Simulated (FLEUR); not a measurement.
**GdO: 5 runs along one coordinate**

System: GdO (F-43m, 2 atoms in the cell).
Method: Kohn-Sham DFT of a periodic cell, LDA, all-electron, spin-polarised (FLEUR MaX-R8.1 (later development tree)).

The 5 runs differ only in the geometry, by an even scaling of the cell at fixed fractional positions. The structure derives from an entry of the Crystallography Open Database.

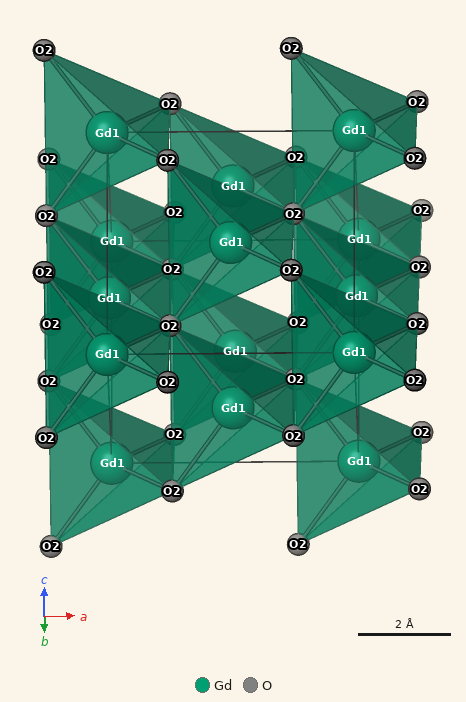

Figure 1. The structure of run 3 (polyhedral view of the cell 4 times as large as that of the calculation, set on its symmetry axes, seen at an oblique angle; polyhedra are completed across the faces of the cell; atoms are numbered from 1 in the order of the input). An atom can appear more than once, as a periodic image.

### Input of run 3
```
<?xml version="1.0" encoding="UTF-8" standalone="no"?>
<fleurInput fleurInputVersion="0.39">
   <comment>
      GdO                                                                                                 
   </comment>
   <calculationSetup>
      <cutoffs Kmax="4.62" Gmax="14.3" GmaxXC="14.3" numbands="0"/>
      <scfLoop itmax="60" minDistance="0.00001" maxIterBroyd="15" imix="Anderson" alpha="0.05" precondParam="0.0" spinf="2.0" sdNocoIR="T"/>
      <coreElectrons ctail="T" frcor="F" kcrel="0" coretail_lmax="0"/>
      <xcFunctional name="vwn" relativisticCorrections="F"/>
      <magnetism jspins="2"/>
      <soc l_soc="F" theta="0.0" phi="0.0" spav="F"/>
      <expertModes spex="0" secvar="F"/>
      <geometryOptimization l_f="F" forcealpha="1.0" forcemix="BFGS" epsdisp="0.00001" epsforce="0.00001"/>
      <ldaU l_linMix="F" mixParam="0.05" spinf="1.0"/>
   </calculationSetup>
   <cell>
      <bzIntegration valenceElectrons="24.0" mode="hist" fermiSmearingEnergy="0.00183747">
         <kPointListSelection listName="default-1"/>
         <!-- k-points included here -->
         <xi:include xmlns:xi="http://www.w3.org/2001/XInclude" href="kpts.xml"> </xi:include>
      </bzIntegration>
      <!-- symmetry operations included here -->
      <xi:include xmlns:xi="http://www.w3.org/2001/XInclude" href="sym.xml"> </xi:include>
      <bulkLattice scale="1.0000000000">
         <bravaisMatrix>
            <row-1>    0.0000000000000000     5.1022605364200002     5.1022605364200002</row-1>
            <row-2>    5.1022605364200002     0.0000000000000000     5.1022605364200002</row-2>
            <row-3>    5.1022605364200002     5.1022605364200002     0.0000000000000000</row-3>
         </bravaisMatrix>
      </bulkLattice>
   </cell>
   <atomSpecies>
      <species name="Gadolinium7.000" element="Gd" atomicNumber="64">
         <mtSphere radius="2.41" gridPoints="819" logIncrement="0.016"/>
         <atomicCutoffs lmax="10" lnonsphr="10"/>
         <electronConfig flipSpins="F">
            <coreConfig>(1s1/2) (2s1/2) (2p1/2) (2p3/2) (3s1/2) (3p1/2) (3p3/2) (4s1/2) (3d3/2) (3d5/2) (4p1/2) (4p3/2) (4d3/2) (4d5/2)</coreConfig>
            <valenceConfig>(5s1/2) (5p1/2) (5p3/2) (6s1/2) (4f5/2) (4f7/2) (5d3/2) (5d5/2)</valenceConfig>
            <stateOccupation state="(4f5/2)" spinUp="2.5" spinDown="0.5"/>
            <stateOccupation state="(4f7/2)" spinUp="4.0" spinDown="0.0"/>
            <stateOccupation state="(5d3/2)" spinUp="0.4" spinDown="0.0"/>
            <stateOccupation state="(5d5/2)" spinUp="0.6" spinDown="0.0"/>
         </electronConfig>
         <energyParameters s="6" p="5" d="5" f="4"/>
         <lo type="SCLO" l="0" n="5" eDeriv="0"/>
         <lo type="HELO" l="1" n="6" eDeriv="0"/>
         <lo type="HELO" l="1" n="6" eDeriv="1"/>
         <lo type="SCLO" l="2" n="5" eDeriv="2"/>
         <lo type="SCLO" l="3" n="4" eDeriv="2"/>
      </species>
      <species name="Oxygen (O)" element="O" atomicNumber="8">
         <mtSphere radius="1.56" gridPoints="533" logIncrement="0.02"/>
         <atomicCutoffs lmax="8" lnonsphr="8"/>
         <electronConfig flipSpins="F">
            <coreConfig>(1s1/2)</coreConfig>
            <valenceConfig>(2s1/2) (2p1/2) (2p3/2)</valenceConfig>
            <stateOccupation state="(2p1/2)" spinUp="0.666667" spinDown="0.666667"/>
            <stateOccupation state="(2p3/2)" spinUp="1.333333" spinDown="1.333333"/>
         </electronConfig>
         <energyParameters s="2" p="2" d="3" f="4"/>
         <lo type="SCLO" l="0" n="2" eDeriv="2"/>
         <lo type="SCLO" l="1" n="2" eDeriv="2"/>
         <lo type="SCLO" l="2" n="3" eDeriv="2"/>
      </species>
   </atomSpecies>
   <atomGroups>
      <atomGroup species="Gadolinium7.000">
         <relPos label="                   1">.0000000000 .0000000000 .0000000000</relPos>
         <force calculate="T" relaxXYZ="TTT"/>
      </atomGroup>
      <atomGroup species="Oxygen (O)">
         <relPos label="                   2">-1.000/4.000 -1.000/4.000 -1.000/4.000</relPos>
         <force calculate="T" relaxXYZ="TTT"/>
      </atomGroup>
   </atomGroups>
   <output dos="F" band="F" slice="F">
      <checks vchk="F" cdinf="F"/>
      <bandDOS minEnergy="-.5*Htr" maxEnergy="0.5*Htr" sigma="0.015" storeEVData="T"/>
      <vacuumDOS vacdos="F" integ="F" star="F" nstars="0" locx1="0.0" locy1="0.0" locx2="0.0" locy2="0.0" nstm="0" tworkf="0.0"/>
      <unfoldingBand unfoldBand="F" supercellX="1" supercellY="1" supercellZ="1"/>
      <plotting iplot="0" polar="F">
         <plot TwoD="T" vec1="  1.0  0.0  0.0" vec2="  0.0  1.0  0.0" vec3="  0.0  0.0  1.0" zero="  0.0  0.0  0.0" file="plot"/>
      </plotting>
      <chargeDensitySlicing numkpt="0" minEigenval="0.0" maxEigenval="0.0" nnne="0" pallst="F"/>
      <specialOutput eonly="F"/>
      <moessbauerParams electricFieldGradient="T" isomerShift="T" coreHyperfine="T" valenceHyperfine="T"/>
      <magneticCircularDichroism mcd="F" energyLo="-10.0" energyUp="0.0"/>
   </output>
  <!-- We include the file relax.xml here to enable relaxations (see documentation) -->
  <xi:include xmlns:xi="http://www.w3.org/2001/XInclude" href="relax.xml"> <xi:fallback/> </xi:include>
</fleurInput>
```

Command:
```bash
inpgen -f crystal.txt -profile fastHighL; fleur_MPI
```

Run 2 has the same physical settings and fractional positions; its lattice vectors (Å) are:
```
   0.000000    2.663509    2.663509
   2.663509    0.000000    2.663509
   2.663509    2.663509    0.000000
```

### Results, with one run withheld

| run | volume per atom (Å³) | free energy per atom, from the lowest run given (meV) |
| --- | --- | --- |
| 1 | 18.502 | 0.00 |
| 2 | 18.896 | ? |
| 3 | 19.683 | 38.61 |
| 4 | 20.470 | 83.39 |
| 5 | 20.864 | 110.33 |

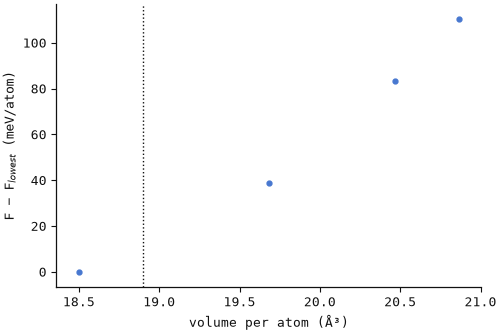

Figure 2. Free energy per atom of the runs given; the dotted line marks run 2.

What should run 2 give?

A quadratic polynomial in V^(−2/3) (the Birch–Murnaghan form), fitted to the 4 runs given, misses them by at most 0.03 meV per atom. With x = V^(−2/3) − 0.13643 Å⁻², it reads F = 46.702 − 11332 x + 6.3946e+05 x² (meV per atom). At run 2 it gives 8.51 meV per atom, and the run itself gives 8.29. The fit has no minimum inside this range.

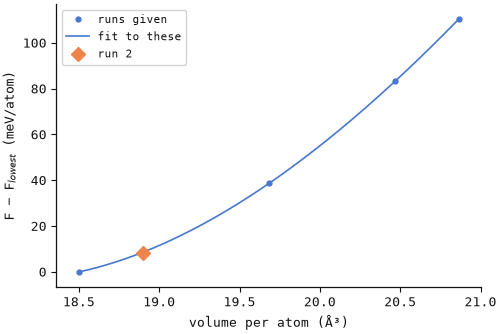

Figure 3. The fit and the withheld run.

### Output (run 2)
```
Welcome to FLEUR        (www.flapw.de)
      MaX-Release 8.1          (www.max-centre.eu)

 ========== k-point set info ==========
 Selected k-point list: default-1
 k-point list type: mesh
 9 x 9 x 9
 Number of k points: 35

 ------------Calculation Setup---------------------------
 Number of MPI-tasks      :            1
 Number of PE/node        :            1
 Number of OMP-threads    :            1
 Most efficient MPI parallelization for:
           1           5           7          35
 Additional eigenvalue parallelization possible
 Number of basis functions:          510
 Approximate size of matrices (H+S) per k-point:         0.008 GB
 --------------------------------------------------------

 Iteration:     1   Distance:      26.83461882 me/bohr^3

 Iteration:     2   Distance:      18.38389320 me/bohr^3

 Iteration:     3   Distance:      15.89728161 me/bohr^3

 Iteration:     4   Distance:      10.86216350 me/bohr^3

 Iteration:     5   Distance:      10.63068566 me/bohr^3

 Iteration:     6   Distance:       3.87630159 me/bohr^3

 Iteration:     7   Distance:       4.26704562 me/bohr^3

 Iteration:     8   Distance:       2.04131918 me/bohr^3

 Iteration:     9   Distance:       0.41610605 me/bohr^3

 Iteration:    10   Distance:       0.39677495 me/bohr^3

 Iteration:    11   Distance:       0.20635380 me/bohr^3

 Iteration:    12   Distance:       0.08287030 me/bohr^3

 Iteration:    13   Distance:       0.07123708 me/bohr^3

 Iteration:    14   Distance:       0.07803735 me/bohr^3

 Iteration:    15   Distance:       0.05105628 me/bohr^3

 Iteration:    16   Distance:       0.03725359 me/bohr^3

 Iteration:    17   Distance:       0.02521925 me/bohr^3

 Iteration:    18   Distance:       0.02092355 me/bohr^3

 Iteration:    19   Distance:       0.01738240 me/bohr^3

 Iteration:    20   Distance:       0.01877924 me/bohr^3

 Iteration:    21   Distance:       0.00929467 me/bohr^3

 Iteration:    22   Distance:       0.01565444 me/bohr^3

 Iteration:    23   Distance:       0.00270843 me/bohr^3

 Iteration:    24   Distance:       0.00286130 me/bohr^3

 Iteration:    25   Distance:       0.00031652 me/bohr^3

 Iteration:    26   Distance:       0.00027120 me/bohr^3

 Iteration:    27   Distance:       0.00006433 me/bohr^3

 Iteration:    28   Distance:       0.00003589 me/bohr^3

 Iteration:    29   Distance:       0.00001661 me/bohr^3

 Iteration:    30   Distance:       0.00001516 me/bohr^3

 Iteration:    31   Distance:       0.00001071 me/bohr^3

 Iteration:    32   Distance:       0.00000689 me/bohr^3

 ********************************************************************
 Run finished successfully
 Stop message:
   all done
 ********************************************************************
```

Run times: 5 timed runs behind this (LDA equation of state; inputs of 2 atoms) took 4.2 to 5.7 min of wall time each (median 5 min), on one thread of Arm Neoverse V2. The hosts were shared, so the times are rough.
